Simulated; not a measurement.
# The cluster Be₃O₃+ (doublet): single points with varied inputs

Aim: run the cluster Be₃O₃+ (doublet) under a spread of inputs, and see what each costs and gives.

Method: the settings change from run to run; program: unnamed code, Gaussian basis.

### 1 The geometry

An earlier PBE0-D4/def2-SVP relaxation fixed the geometry.

6 atoms, charge 1, spin multiplicity 2.

Atoms are counted from 1 here; the program's logs count them from 0.

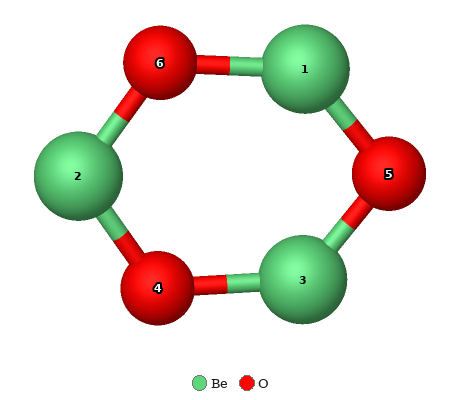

The geometry (beryllium green, oxygen red); atoms are numbered from 1 in the order of the file.

### 2 PBE/cc-pVDZ

Options: atoms shaken by 0.08 Å.

in.yaml reads:

```yaml
crystal:
  periodic: [false, false, false]
  atoms:
    - {symbol: Be, position_ang: [-0.238209, -0.504865, -1.171120]}
    - {symbol: Be, position_ang: [-0.728509, 1.349947, 0.721585]}
    - {symbol: Be, position_ang: [1.061574, -0.665627, 0.594386]}
    - {symbol: O, position_ang: [0.354096, 0.561829, 1.157832]}
    - {symbol: O, position_ang: [0.806119, -1.319037, -0.343507]}
    - {symbol: O, position_ang: [-1.223485, 0.619720, -0.646926]}
basis:
  gaussian: {orbitals: cc-pVDZ}
total_charge: 1
magnetization: {spin_polarized: true, initial_magnetization: 1}
hamiltonian: {xc: {name: PBE}}
output: {forces: true}
```

Command:

```
$ dft run in.yaml --threads 4 --pin off --events-out ev --progress --plain --max-ram 3916MiB
```

The log of the run:

```text
Functional definition: PBE
  name "PBE"
  cite "Perdew, Burke & Ernzerhof, Phys. Rev. Lett. 77, 3865 (1996) doi:10.1103/PhysRevLett.77.3865"
  parent pbe
  parameter kappa = 0.804
  parameter beta = 0.06672455060314922
  exchange = pbe_x(kappa = kappa, mu = beta*pi^2/3)
  correlation = pbe_c(beta = beta)
819 factors; their error is unknown
mean field evaluation 1: about -7298.8385 eV, gradient 9.4e1 eV
mean field evaluation 2: about -7005.0449 eV, gradient 2.0e2 eV
mean field evaluation 4: about -7320.1224 eV, gradient 5.2e1 eV
mean field evaluation 8: about -7331.9456 eV, gradient 2.0e0 eV
mean field evaluation 16: about -7331.9098 eV, gradient 2.8e-3 eV
mean field evaluation 32: about -7330.8431 eV, gradient 3.8e0 eV
mean field -7331.90983961 eV, -269.4427168588 hartree, gradient 2.3e-5 eV, S^2 0.754260; 5 other end points of the search recorded, 0 dependent functions left out
the calculation of the forces begins
reference -7331.90989243 eV, -269.4427187999 hartree; 18, 17 occupied and 66, 67 virtual orbitals, 819 factors
Total energy: -7331.90989243 eV, -269.4427187999 hartree
Atom 0 at    -0.238209    -0.504865    -1.171120 Å, force     0.129207    -0.255009     1.776532 eV/Å
Atom 1 at    -0.728509     1.349947     0.721585 Å, force    -1.738847    -0.344866    -2.457185 eV/Å
Atom 2 at     1.061574    -0.665627     0.594386 Å, force     3.724266     9.424512    14.125659 eV/Å
Atom 3 at     0.354096     0.561829     1.157832 Å, force     1.237465    -0.175524     1.247366 eV/Å
Atom 4 at     0.806119    -1.319037    -0.343507 Å, force    -4.621358    -8.942970   -15.654867 eV/Å
Atom 5 at    -1.223485     0.619720    -0.646926 Å, force     1.269268     0.293856     0.962495 eV/Å
Dipole moment:    -0.168257     0.645978     0.065387 e Å
```

It took 1.7 s on 4 threads of Arm Neoverse V2, shared host.

Largest force 18.612 eV/Å, ⟨S²⟩ 0.754.

### 3 wB97/pcseg-2

in.yaml reads:

```yaml
crystal:
  periodic: [false, false, false]
  atoms:
    - {symbol: Be, position_ang: [-0.296295, -0.620504, -1.174881]}
    - {symbol: Be, position_ang: [-0.806629, 1.292419, 0.571125]}
    - {symbol: Be, position_ang: [1.048598, -0.584098, 0.642304]}
    - {symbol: O, position_ang: [0.335904, 0.633936, 1.245030]}
    - {symbol: O, position_ang: [0.822783, -1.316803, -0.582577]}
    - {symbol: O, position_ang: [-1.104361, 0.595061, -0.701000]}
basis:
  gaussian: {orbitals: pcseg-2}
total_charge: 1
magnetization: {spin_polarized: true, initial_magnetization: 1}
hamiltonian: {xc: {name: wB97}}
```

The command is unchanged.

The log of the run, shortened:

```text
Functional definition: wB97
  name "wB97"
  cite "Chai & Head-Gordon, J. Chem. Phys. 128, 084106 (2008) doi:10.1063/1.2834918"
  cite "Becke, J. Chem. Phys. 107, 8554 (1997) doi:10.1063/1.475007"
[...]
  # The coefficients of nought are those of the uniform gas.
[...]
      + integral(e_c_pw_opposite_spin*poly(b97_u_opposite, 1, cos1, cos2, cos3, cos4))
861 factors; their error is unknown
336 factors; integrals over basis functions are off by at most 2.1e-5 eV
[...]
mean field -7343.91784545 eV, -269.8840029339 hartree, gradient 2.7e-5 eV, S^2 0.762969; 6 other end points of the search recorded, 0 dependent functions left out
reference -7343.91783267 eV, -269.8840024642 hartree; 18, 17 occupied and 117, 118 virtual orbitals, 861 factors
Total energy: -7343.91783267 eV, -269.8840024642 hartree
```

Run time: 13 s. Hardware: 4 threads of Arm Neoverse V2, shared host.

⟨S²⟩ 0.763.

### 4 PBE/aug-cc-pVDZ

Set apart from the defaults: charge 0, multiplicity 1, atoms shaken by 0.08 Å, density fitting with def2-universal-jkfit, the search for lower states set to off.

in.yaml reads:

```yaml
crystal:
  periodic: [false, false, false]
  atoms:
    - {symbol: Be, position_ang: [-0.285100, -0.549563, -1.015930]}
    - {symbol: Be, position_ang: [-0.741166, 1.346296, 0.553995]}
    - {symbol: Be, position_ang: [0.979414, -0.652814, 0.461344]}
    - {symbol: O, position_ang: [0.289852, 0.646266, 1.305058]}
    - {symbol: O, position_ang: [0.859287, -1.232434, -0.507348]}
    - {symbol: O, position_ang: [-1.061745, 0.727323, -0.737902]}
basis:
  gaussian: {orbitals: aug-cc-pVDZ, fitting: {mean_field: def2-universal-jkfit}}
hamiltonian: {xc: {name: PBE}}
scf: {lower_state_search: off}
```

Launched as before.

The log of the run, shortened:

```text
Functional definition: PBE
  name "PBE"
  cite "Perdew, Burke & Ernzerhof, Phys. Rev. Lett. 77, 3865 (1996) doi:10.1103/PhysRevLett.77.3865"
  parent pbe
[...]
384 factors; integrals over basis functions are off by at most 2.4e-1 eV
[...]
mean field -7340.85429873 eV, -269.7714196687 hartree, gradient 6.2e-6 eV, S^2 0.000000; 0 other end points of the search recorded, 0 dependent functions left out
reference -7340.85439823 eV, -269.7714233253 hartree; 18, 18 occupied and 120, 120 virtual orbitals, 384 factors
Total energy: -7340.85439823 eV, -269.7714233253 hartree
Checks for a lower state left out: stability, starts, cluster_reference, orbital_swaps, neighbouring_geometries, increment
```

Wall time 0.55 s (4 threads of Arm Neoverse V2, shared host).

### 5 B97M-V/pcseg-2

Set apart from the defaults: coordinates scaled by 0.92, the search for lower states set to off.

in.yaml reads:

```yaml
crystal:
  periodic: [false, false, false]
  atoms:
    - {symbol: Be, position_ang: [-0.272591, -0.570864, -1.080890]}
    - {symbol: Be, position_ang: [-0.742098, 1.189026, 0.525435]}
    - {symbol: Be, position_ang: [0.964710, -0.537370, 0.590920]}
    - {symbol: O, position_ang: [0.309031, 0.583221, 1.145427]}
    - {symbol: O, position_ang: [0.756960, -1.211459, -0.535971]}
    - {symbol: O, position_ang: [-1.016012, 0.547456, -0.644920]}
basis:
  gaussian: {orbitals: pcseg-2}
total_charge: 1
magnetization: {spin_polarized: true, initial_magnetization: 1}
hamiltonian: {xc: {name: B97M-V}}
scf: {lower_state_search: off}
output: {forces: true}
```

The command is unchanged.

The log of the run, shortened:

```text
Functional definition: B97M-V
  name "B97M-V"
  cite "Mardirossian & Head-Gordon, J. Chem. Phys. 142, 074111 (2015) doi:10.1063/1.4907719"
  cite "Becke, J. Chem. Phys. 107, 8554 (1997) doi:10.1063/1.475007"
  cite "Vydrov & Van Voorhis, J. Chem. Phys. 133, 244103 (2010) doi:10.1063/1.3521275"
  # Of w^i u^j: cxij and so on, Table III.
[...]
  gx(w, u) = cx00 + cx01*u + cx02*u^2 + (cx10 + cx11*u)*w
  gss(w, u) = css00 + css02*u^2 + css10*w + (css32*w^3 + css42*w^4)*u^2
  gos(w, u) = cos00 + cos01*u + cos03*u^3 + cos10*w + cos32*w^3*u^2
[...]
      + integral(e_c_pw_mod_opposite_spin*gos(b97_w_opposite, b97_u_opposite)) + vv10(b, c)
[...]
861 factors; their error is unknown
[...]
mean field -7344.62827669 eV, -269.9101108006 hartree, gradient 3.7e-6 eV, S^2 0.758194; 0 other end points of the search recorded, 0 dependent functions left out
[...]
reference -7344.62836183 eV, -269.9101139294 hartree; 18, 17 occupied and 117, 118 virtual orbitals, 861 factors
Total energy: -7344.62836183 eV, -269.9101139294 hartree
Atom 0 at    -0.272591    -0.570864    -1.080890 Å, force    -1.644915    -0.444932    -2.728332 eV/Å
Atom 1 at    -0.742098     1.189026     0.525435 Å, force    -2.013046     3.227824     1.423958 eV/Å
Atom 2 at     0.964710    -0.537370     0.590920 Å, force     2.136965    -0.346328     2.376898 eV/Å
Atom 3 at     0.309031     0.583221     1.145427 Å, force     1.361538     0.902543     2.939557 eV/Å
Atom 4 at     0.756960    -1.211459    -0.535971 Å, force     2.587304    -4.137493    -1.829213 eV/Å
Atom 5 at    -1.016012     0.547456    -0.644920 Å, force    -2.427846     0.798386    -2.182867 eV/Å
Dipole moment:    -0.345148     0.553889     0.244455 e Å
Checks for a lower state left out: stability, starts, cluster_reference, orbital_swaps, neighbouring_geometries, increment
```

Wall time 4.2 s (4 threads of Arm Neoverse V2, shared host).

Largest force 5.211 eV/Å, ⟨S²⟩ 0.758.

### 6 All runs side by side

```csv
level,charge,multiplicity,geometry,functions,energy (eV),time
PBE/cc-pVDZ,1,2,shaken,84,-7331.910,1.7 s
wB97/pcseg-2,1,2,relaxed,135,-7343.918,13 s
PBE/aug-cc-pVDZ,0,1,shaken,138,-7340.854,0.55 s
B97M-V/pcseg-2,1,2,scaled,135,-7344.628,4.2 s
```

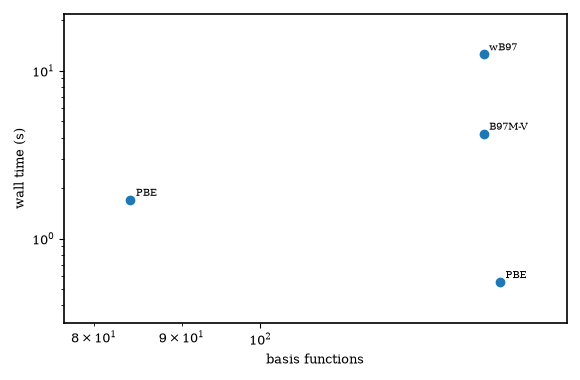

Wall time against the number of basis functions (shared host).

### 7 Summary of results

| quantity | value |
| --- | --- |
| runs | 4 |
| quickest | PBE/aug-cc-pVDZ, 0.55 s |
| slowest | wB97/pcseg-2, 13 s |

What this shows: The runs differ in state or geometry as well as level, so their energies can't be set against each other. wB97/pcseg-2 took 23 times as long as PBE/aug-cc-pVDZ. The jobs differ in tasks and options as well as level.
